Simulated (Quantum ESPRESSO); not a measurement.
**MgO (Periclase): deformation potentials from strained cells**

Aim: how do the band edges of MgO (Periclase) move and split under small strains?

Main program and level: Quantum ESPRESSO 7.5; DFT PBEsol, scalar-relativistic, plane waves, PseudoDojo norm-conserving pseudopotentials.

**Measured values to reproduce.**

“Electronic structure of alkaline earth and post-transition metal oxides” (2009, arxiv:0908.1581) quotes from earlier work for MgO, rocksalt (bulk crystal): band gap (literature experimental gap) 7.83 eV [Literature value based on experiment; other listed experimental values range from 7.7 to …].

The database entry behind the starting cell differs from later determinations by our own check (about 0.1 % long), so it need not match the best structure at ambient conditions.

## Step 1: The starting structure

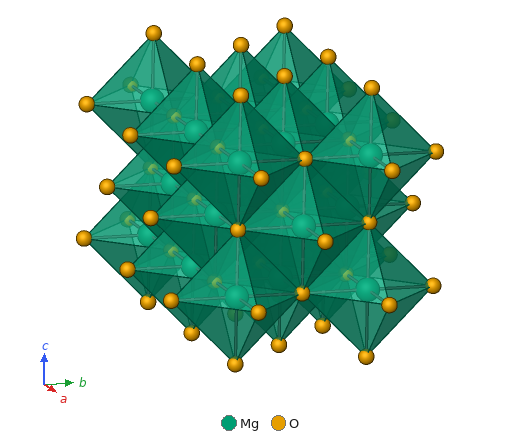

The cell as given, slightly off an axis (magnesium teal, oxygen orange). 2×1×1 cells are drawn. This picture shows the conventional cell, with its axes. Some periodic images of atoms are drawn too.

## Step 2: Ground state

The self-consistent density of the unstrained cell, on which its band runs build.

Contents of scf.in:

```
&CONTROL
  calculation = 'scf'
  prefix      = 'x'
  outdir      = './tmp'
  pseudo_dir  = './pseudo'
  tprnfor     = .true.
  tstress     = .true.
/
&SYSTEM
  ibrav       = 0
  nat         = 2
  ntyp        = 2
  ecutwfc     = 84.0
  occupations = 'fixed'
  nbnd        = 10
/
&ELECTRONS
  conv_thr         = 1.0d-12
  mixing_beta      = 0.7
  electron_maxstep = 100
/
ATOMIC_SPECIES
 Mg     24.3050  Mg.upf
 O      15.9990  O.upf
CELL_PARAMETERS angstrom
     0.000000000    2.108500000    2.108500000
     2.108500000    0.000000000    2.108500000
     2.108500000    2.108500000    0.000000000
ATOMIC_POSITIONS crystal
 Mg     0.000000000   0.000000000   0.000000000
 O      0.500000000   0.500000000   0.500000000
K_POINTS automatic
 10 10 10 0 0 0
```

Command:

```console
$ OMP_NUM_THREADS=1 mpirun -n 8 pw.x -nk 8 -in scf.in > scf.out
```

What it wrote:

```text
Program PWSCF v.7.5

     This program is part of the open-source Quantum ESPRESSO suite
     for quantum simulation of materials; please cite
         "P. Giannozzi et al., J. Phys.:Condens. Matter 21 395502 (2009);
         "P. Giannozzi et al., J. Phys.:Condens. Matter 29 465901 (2017);
         "P. Giannozzi et al., J. Chem. Phys. 152 154105 (2020);
     in publications or presentations arising from this work. More details at

     Message from routine setup:
[...]
Total force =     0.000000     Total SCF correction =     0.000000

     Computing stress (Cartesian axis) and pressure

          total   stress  (Ry/bohr**3)                   (kbar)     P=       -3.91
  -0.00002661   0.00000000  -0.00000000           -3.91        0.00       -0.00
   0.00000000  -0.00002661   0.00000000            0.00       -3.91        0.00
  -0.00000000   0.00000000  -0.00002661           -0.00        0.00       -3.91

     Writing all to output data dir ./tmp/x.save/ :
     XML data file, charge density, pseudopotentials, collected wavefunctions

   JOB DONE.
[key lines of the parts left out:]
!    total energy              =    -151.82418801 Ry
convergence has been achieved in  12 iterations
```

Wall time 2.6 s (8 MPI ranks of Arm Neoverse V2, shared host); peak memory 0.08 GiB; 20 s of CPU time.

This step gave:

| Item | Value |
| --- | --- |
| free energy | -2065.6733 eV |
| energy per atom | -1032.8367 eV |
| volume per atom | 9.374 Å³ |
| pressure | -0.391 GPa |
| gap on the ground-state mesh | 4.631 eV |

At this level the gap is 4.63 eV on the k-mesh of the self-consistent run, which can miss the band edges.

## Step 3: Effective masses

The curvature is taken from levels at small steps around each extremum, in 13 directions and at two step lengths.

Contents of bands.in:

```
&CONTROL
  verbosity = 'high'
  calculation = 'bands'
  prefix      = 'x'
  outdir      = './tmp'
  pseudo_dir  = './pseudo'
/
&SYSTEM
  nbnd = 16
  ibrav       = 0
  nat         = 2
  ntyp        = 2
  ecutwfc     = 84.0
  occupations = 'fixed'
/
&ELECTRONS
  diago_full_acc = .true.
  diago_thr_init = 1.0d-9
  conv_thr         = 1.0d-12
  mixing_beta      = 0.7
  electron_maxstep = 100
/
ATOMIC_SPECIES
 Mg     24.3050  Mg.upf
 O      15.9990  O.upf
CELL_PARAMETERS angstrom
     0.000000000    2.108500000    2.108500000
     2.108500000    0.000000000    2.108500000
     2.108500000    2.108500000    0.000000000
ATOMIC_POSITIONS crystal
 Mg     0.000000000   0.000000000   0.000000000
 O      0.500000000   0.500000000   0.500000000
K_POINTS crystal
 106
   0.000000000  0.000000000  0.000000000 1
   0.000000000  0.002684626  0.002684626 1
   0.002684626  0.000000000  0.002684626 1
   0.002684626  0.002684626  0.000000000 1
   0.001898317  0.001898317  0.003796634 1
  -0.001898317  0.001898317  0.000000000 1
   0.001898317  0.003796634  0.001898317 1
  -0.001898317  0.000000000  0.001898317 1
      [... 98 more points cut here ...]
```

Command:

```console
$ OMP_NUM_THREADS=1 mpirun -n 8 pw.x -nk 8 -in bands.in > bands.out
```

What it wrote:

```text
[banner, memory and clock lines left out]
Program PWSCF v.7.5

     Atomic positions and unit cell read from directory:
     ./tmp/x.save/

     Message from routine setup:
     using ibrav=0 with symmetry is DISCOURAGED, use correct ibrav instead

     G-vector sticks info

     bravais-lattice index     =            0
     lattice parameter (alat)  =       5.6349  a.u.
     unit-cell volume          =     126.5166 (a.u.)^3
     number of atoms/cell      =            2
     number of atomic types    =            2
     number of electrons       =        16.00
[...]
k = 0.0038-0.0000 0.0000 (  1639 PWs)   bands (ev):

   -64.0520 -30.9944 -30.9944 -30.9944  -9.2246   7.8924   7.8929   7.8929
[...]
k =-0.0000 0.0038 0.0000 (  1639 PWs)   bands (ev):

[...]
k = 0.0000-0.0000 0.0038 (  1639 PWs)   bands (ev):

[...]
[... levels at further points cut ...]
          k = 0.0082-0.0082-0.0082 (  1639 PWs)   bands (ev):

   -64.0520 -30.9945 -30.9944 -30.9944  -9.2232   7.8827   7.8921   7.8921
    12.5336  23.6312  23.6622  23.6622  27.3889  29.4450  29.4450  31.9980

     XML data file, pseudopotentials, collected wavefunctions
```

Run time: 3.2 s. Hardware: 8 MPI ranks; peak memory 0.09 GiB; 25 s of CPU time.

This step gave:

* gap: 4.631 eV
* least direct gap at the extrema: 4.631 eV

Principal masses from central differences at 0.008 and 0.03 1/Å; none where several bands meet, where no mass tensor could be fitted or where the gap at the point is too small for a parabola; 0.04 and 0.08 1/Å away from Γ, extrapolated to zero step, since the plane-wave count jumps with k. Band extrema:

| band | point | k1 | k2 | k3 | valleys in the zone | degeneracy | E - E_VBM (eV) | direct gap there (eV) | m1 (m_e) | m2 (m_e) | m3 (m_e) | DOS mass of one valley (m_e) | conductivity mass (m_e) | non-parabolicity (1/eV) |
| --- | --- | --- | --- | --- | --- | --- | --- | --- | --- | --- | --- | --- | --- | --- |
| conduction | Γ | 0 | 0 | 0 | 1 | 1 | 4.631 | 4.631 | 0.343 | 0.343 | 0.343 | 0.343 | 0.343 | - |
| valence | Γ | 0 | 0 | 0 | 1 | 3 | 0 | 4.631 | - | - | - | - | - | - |

The refined gap is 4.631 eV, within a few meV of the value on the ground-state mesh. The valence top is threefold here, which spin–orbit coupling would split.

## Step 4: Ground state of the strained cell: uniform, +1 %

Uniform scaling of the cell gives the volume potentials and the stiffness against it.

The cell differs from the one that the last finished run ended in (a 2.982 → 3.012 Å, b 2.982 → 3.012 Å, c 2.982 → 3.012 Å).

Edit scf.in of step 2 so:

```diff
@@ -17,3 +17,3 @@
 &ELECTRONS
-  conv_thr         = 1.0d-12
+  conv_thr         = 1.0d-10
   mixing_beta      = 0.7
@@ -25,5 +25,5 @@
 CELL_PARAMETERS angstrom
-     0.000000000    2.108500000    2.108500000
-     2.108500000    0.000000000    2.108500000
-     2.108500000    2.108500000    0.000000000
+     0.000000000    2.129585000    2.129585000
+     2.129585000    0.000000000    2.129585000
+     2.129585000    2.129585000    0.000000000
 ATOMIC_POSITIONS crystal
@@ -32,2 +32,2 @@
 K_POINTS automatic
- 10 10 10 0 0 0
+ 8 8 8 0 0 0
```

Command:

```console
$ OMP_NUM_THREADS=1 mpirun -n 8 pw.x -nk 8 -in scf.in > scf.out
```

What it wrote:

```text
[banner, memory and clock lines left out]
Program PWSCF v.7.5

     Message from routine setup:
     using ibrav=0 with symmetry is DISCOURAGED, use correct ibrav instead

     G-vector sticks info

     bravais-lattice index     =            0
     lattice parameter (alat)  =       5.6913  a.u.
     unit-cell volume          =     130.3501 (a.u.)^3
     number of atoms/cell      =            2
     number of atomic types    =            2
     number of electrons       =        16.00
[...]
atom    2 type  2   force =     0.00000000    0.00000000   -0.00000000

     Total force =     0.000000     Total SCF correction =     0.000000

     Computing stress (Cartesian axis) and pressure

          total   stress  (Ry/bohr**3)                   (kbar)     P=      -47.69
  -0.00032422   0.00000000   0.00000000          -47.69        0.00        0.00
   0.00000000  -0.00032422  -0.00000000            0.00      -47.69       -0.00
   0.00000000  -0.00000000  -0.00032422            0.00       -0.00      -47.69

     XML data file, charge density, pseudopotentials, collected wavefunctions
[key lines of the parts left out:]
!    total energy              =    -151.82351724 Ry
convergence has been achieved in   9 iterations
```

Elapsed: 1.8 s, on 8 MPI ranks; peak memory 0.36 GiB.

The run ends at a pressure of -4.77 GPa.

## Step 5: Strained cell: uniform, +1 %

The levels at the band extrema in this cell.

Contents of bands.in:

```
&CONTROL
  verbosity = 'high'
  calculation = 'bands'
  prefix      = 'x'
  outdir      = './tmp'
  pseudo_dir  = './pseudo'
/
&SYSTEM
  nbnd = 16
  ibrav       = 0
  nat         = 2
  ntyp        = 2
  ecutwfc     = 84.0
  occupations = 'fixed'
/
&ELECTRONS
  diago_full_acc = .true.
  diago_thr_init = 1.0d-9
  conv_thr         = 1.0d-10
  mixing_beta      = 0.7
  electron_maxstep = 100
/
ATOMIC_SPECIES
 Mg     24.3050  Mg.upf
 O      15.9990  O.upf
CELL_PARAMETERS angstrom
     0.000000000    2.129585000    2.129585000
     2.129585000    0.000000000    2.129585000
     2.129585000    2.129585000    0.000000000
ATOMIC_POSITIONS crystal
 Mg     0.000000000   0.000000000   0.000000000
 O      0.500000000   0.500000000   0.500000000
K_POINTS crystal
 2
   0.000000000  0.000000000  0.000000000 1
   0.000000000  0.000000000  0.000000000 1
```

Command:

```console
$ OMP_NUM_THREADS=1 mpirun -n 8 pw.x -nk 8 -in bands.in > bands.out
```

What it wrote:

```text
[banner, memory and clock lines left out]
Program PWSCF v.7.5

     Atomic positions and unit cell read from directory:
     ./tmp/x.save/

     Message from routine setup:
     using ibrav=0 with symmetry is DISCOURAGED, use correct ibrav instead

     Message from routine divide_et_impera:
     suboptimal parallelization: some nodes have no k-points

     G-vector sticks info

     bravais-lattice index     =            0
     lattice parameter (alat)  =       5.6913  a.u.
     unit-cell volume          =     130.3501 (a.u.)^3
     number of atoms/cell      =            2
[...]
Band Structure Calculation
     Davidson diagonalization with overlap

     Computing kpt #:     1  of     1 on this pool

     ethr =  1.00E-09,  avg # of iterations = 19.0

     End of band structure calculation

          k = 0.0000 0.0000 0.0000 (  1687 PWs)   bands (ev):

   -64.5163 -31.4567 -31.4567 -31.4567  -9.4372   7.5331   7.5331   7.5331
    11.8809  23.1260  23.1260  23.1260  26.7496  28.8145  28.8145  31.0635

          k = 0.0000 0.0000 0.0000 (  1687 PWs)   bands (ev):

   -64.5163 -31.4567 -31.4567 -31.4567  -9.4372   7.5331   7.5331   7.5331
    11.8809  23.1260  23.1260  23.1260  26.7496  28.8145  28.8145  31.0635

     XML data file, pseudopotentials, collected wavefunctions
```

The job ended after 0.89 s (8 MPI ranks; peak memory 0.36 GiB).

From the highest filled level of the list; bands 1 to 8 are filled. Levels at the listed points:

```csv
k1,k2,k3,band 6 (eV),band 7 (eV),band 8 (eV),band 9 (eV),band 10 (eV),band 11 (eV)
0,0,0,0,0,0,4.348,15.59,15.59
0,0,0,0,0,0,4.348,15.59,15.59
```

## Step 6: Ground state of the strained cell: uniform, -1 %

The same strain reversed: the difference of the two runs gives the linear term.

The cell differs from the one that the last finished run ended in (a 3.012 → 2.952 Å, b 3.012 → 2.952 Å, c 3.012 → 2.952 Å).

Edit scf.in of step 4 so:

```diff
@@ -25,5 +25,5 @@
 CELL_PARAMETERS angstrom
-     0.000000000    2.129585000    2.129585000
-     2.129585000    0.000000000    2.129585000
-     2.129585000    2.129585000    0.000000000
+     0.000000000    2.087415000    2.087415000
+     2.087415000    0.000000000    2.087415000
+     2.087415000    2.087415000    0.000000000
 ATOMIC_POSITIONS crystal
```

Command:

```console
$ OMP_NUM_THREADS=1 mpirun -n 8 pw.x -nk 8 -in scf.in > scf.out
```

What it wrote:

```text
[banner, memory and clock lines left out]
Program PWSCF v.7.5

     Message from routine setup:
     using ibrav=0 with symmetry is DISCOURAGED, use correct ibrav instead

     G-vector sticks info

     bravais-lattice index     =            0
     lattice parameter (alat)  =       5.5786  a.u.
     unit-cell volume          =     122.7589 (a.u.)^3
     number of atoms/cell      =            2
     number of atomic types    =            2
     number of electrons       =        16.00
[...]
atom    2 type  2   force =     0.00000000    0.00000000   -0.00000000

     Total force =     0.000000     Total SCF correction =     0.000000

     Computing stress (Cartesian axis) and pressure

          total   stress  (Ry/bohr**3)                   (kbar)     P=       46.12
   0.00031351   0.00000000   0.00000000           46.12        0.00        0.00
   0.00000000   0.00031351   0.00000000            0.00       46.12        0.00
   0.00000000   0.00000000   0.00031351            0.00        0.00       46.12

     XML data file, charge density, pseudopotentials, collected wavefunctions
[key lines of the parts left out:]
!    total energy              =    -151.82364626 Ry
convergence has been achieved in   9 iterations
```

The job ended after 1.8 s (8 MPI ranks; peak memory 0.36 GiB).

The run ends at a pressure of 4.61 GPa.

## Step 7: Strained cell: uniform, -1 %

Edit bands.in of step 5 so:

```diff
@@ -26,5 +26,5 @@
 CELL_PARAMETERS angstrom
-     0.000000000    2.129585000    2.129585000
-     2.129585000    0.000000000    2.129585000
-     2.129585000    2.129585000    0.000000000
+     0.000000000    2.087415000    2.087415000
+     2.087415000    0.000000000    2.087415000
+     2.087415000    2.087415000    0.000000000
 ATOMIC_POSITIONS crystal
```

Command:

```console
$ OMP_NUM_THREADS=1 mpirun -n 8 pw.x -nk 8 -in bands.in > bands.out
```

What it wrote:

```text
[banner, memory and clock lines left out]
Program PWSCF v.7.5

     Atomic positions and unit cell read from directory:
     ./tmp/x.save/

     Message from routine setup:
     using ibrav=0 with symmetry is DISCOURAGED, use correct ibrav instead

     Message from routine divide_et_impera:
     suboptimal parallelization: some nodes have no k-points

     G-vector sticks info

     bravais-lattice index     =            0
     lattice parameter (alat)  =       5.5786  a.u.
     unit-cell volume          =     122.7589 (a.u.)^3
     number of atoms/cell      =            2
[...]
Band Structure Calculation
     Davidson diagonalization with overlap

     Computing kpt #:     1  of     1 on this pool

     ethr =  1.00E-09,  avg # of iterations = 19.0

     End of band structure calculation

          k = 0.0000 0.0000 0.0000 (  1639 PWs)   bands (ev):

   -63.5749 -30.5190 -30.5190 -30.5190  -9.0040   8.2681   8.2681   8.2681
    13.1957  24.2081  24.2081  24.2081  27.9783  30.1300  30.1300  32.9679

          k = 0.0000 0.0000 0.0000 (  1639 PWs)   bands (ev):

   -63.5749 -30.5190 -30.5190 -30.5190  -9.0040   8.2681   8.2681   8.2681
    13.1957  24.2081  24.2081  24.2081  27.9783  30.1300  30.1300  32.9679

     XML data file, pseudopotentials, collected wavefunctions
```

Wall time 0.89 s (8 MPI ranks); peak memory 0.36 GiB.

From the highest filled level of the list; bands 1 to 8 are filled. Levels at the listed points:

```csv
k1,k2,k3,band 6 (eV),band 7 (eV),band 8 (eV),band 9 (eV),band 10 (eV),band 11 (eV)
0,0,0,0,0,0,4.928,15.94,15.94
0,0,0,0,0,0,4.928,15.94,15.94
```

## Step 8: Ground state of the strained cell: along z, +1 %

A stretch along z lowers the symmetry: it can split degenerate edges and shift valleys on the z axis against those on x and y.

The cell differs from the one that the last finished run ended in (a 2.952 → 2.997 Å, b 2.952 → 2.997 Å, c 2.952 → 2.982 Å, γ 60.0 → 59.7°).

Edit scf.in of step 6 so:

```diff
@@ -25,5 +25,5 @@
 CELL_PARAMETERS angstrom
-     0.000000000    2.087415000    2.087415000
-     2.087415000    0.000000000    2.087415000
-     2.087415000    2.087415000    0.000000000
+     0.000000000    2.108500000    2.129585000
+     2.108500000    0.000000000    2.129585000
+     2.108500000    2.108500000    0.000000000
 ATOMIC_POSITIONS crystal
```

Command:

```console
$ OMP_NUM_THREADS=1 mpirun -n 8 pw.x -nk 8 -in scf.in > scf.out
```

What it wrote:

```text
[banner, memory and clock lines left out]
Program PWSCF v.7.5

     Message from routine setup:
     using ibrav=0 with symmetry is DISCOURAGED, use correct ibrav instead

     G-vector sticks info

     bravais-lattice index     =            0
     lattice parameter (alat)  =       5.6632  a.u.
     unit-cell volume          =     127.7817 (a.u.)^3
     number of atoms/cell      =            2
     number of atomic types    =            2
     number of electrons       =        16.00
[...]
atom    2 type  2   force =     0.00000000    0.00000000   -0.00000000

     Total force =     0.000000     Total SCF correction =     0.000000

     Computing stress (Cartesian axis) and pressure

          total   stress  (Ry/bohr**3)                   (kbar)     P=      -18.82
  -0.00008608   0.00000000  -0.00000000          -12.66        0.00       -0.00
   0.00000000  -0.00008608   0.00000000            0.00      -12.66        0.00
   0.00000000   0.00000000  -0.00021155            0.00        0.00      -31.12

     XML data file, charge density, pseudopotentials, collected wavefunctions
[key lines of the parts left out:]
!    total energy              =    -151.82403920 Ry
convergence has been achieved in   9 iterations
```

It took 2.6 s on 8 MPI ranks; peak memory 0.36 GiB.

The run ends at a pressure of -1.88 GPa.

## Step 9: Strained cell: along z, +1 %

Edit bands.in of step 7 so:

```diff
@@ -26,5 +26,5 @@
 CELL_PARAMETERS angstrom
-     0.000000000    2.087415000    2.087415000
-     2.087415000    0.000000000    2.087415000
-     2.087415000    2.087415000    0.000000000
+     0.000000000    2.108500000    2.129585000
+     2.108500000    0.000000000    2.129585000
+     2.108500000    2.108500000    0.000000000
 ATOMIC_POSITIONS crystal
```

Command:

```console
$ OMP_NUM_THREADS=1 mpirun -n 8 pw.x -nk 8 -in bands.in > bands.out
```

What it wrote:

```text
[banner, memory and clock lines left out]
Program PWSCF v.7.5

     Atomic positions and unit cell read from directory:
     ./tmp/x.save/

     Message from routine setup:
     using ibrav=0 with symmetry is DISCOURAGED, use correct ibrav instead

     Message from routine divide_et_impera:
     suboptimal parallelization: some nodes have no k-points

     G-vector sticks info

     bravais-lattice index     =            0
     lattice parameter (alat)  =       5.6632  a.u.
     unit-cell volume          =     127.7817 (a.u.)^3
     number of atoms/cell      =            2
[...]
Band Structure Calculation
     Davidson diagonalization with overlap

     Computing kpt #:     1  of     1 on this pool

     ethr =  1.00E-09,  avg # of iterations = 21.0

     End of band structure calculation

          k = 0.0000 0.0000 0.0000 (  1655 PWs)   bands (ev):

   -64.2073 -31.1531 -31.1470 -31.1470  -9.2965   7.7644   7.7644   7.7858
    12.3061  23.4119  23.5156  23.5156  27.1528  29.0822  29.4097  31.4442

          k = 0.0000 0.0000 0.0000 (  1655 PWs)   bands (ev):

   -64.2073 -31.1531 -31.1470 -31.1470  -9.2965   7.7644   7.7644   7.7858
    12.3061  23.4119  23.5156  23.5156  27.1528  29.0822  29.4097  31.4442

     XML data file, pseudopotentials, collected wavefunctions
```

Elapsed: 0.93 s, on 8 MPI ranks; peak memory 0.36 GiB; 6.7 s of CPU time.

From the highest filled level of the list; bands 1 to 8 are filled. Levels at the listed points:

```
k1  k2  k3  band 6 (eV)  band 7 (eV)  band 8 (eV)  band 9 (eV)  band 10 (eV)  band 11 (eV)
 0   0   0      -0.0215      -0.0215            0         4.52         15.63         15.73
 0   0   0      -0.0215      -0.0215            0         4.52         15.63         15.73
```

(Part 1 of 2 ends here.)

[Launcher and loader lines and one remark on files are left out of these logs.]

[Logs are printed without paths, hosts, clocks, repeated set-up lines and the standing remarks that a program may print on its own settings, such as how far it seeks lower states.]

[Hosts, paths, dates, database ids (printed as entryN), source tags and the programs' standing remarks are cut or masked in the printed files.]
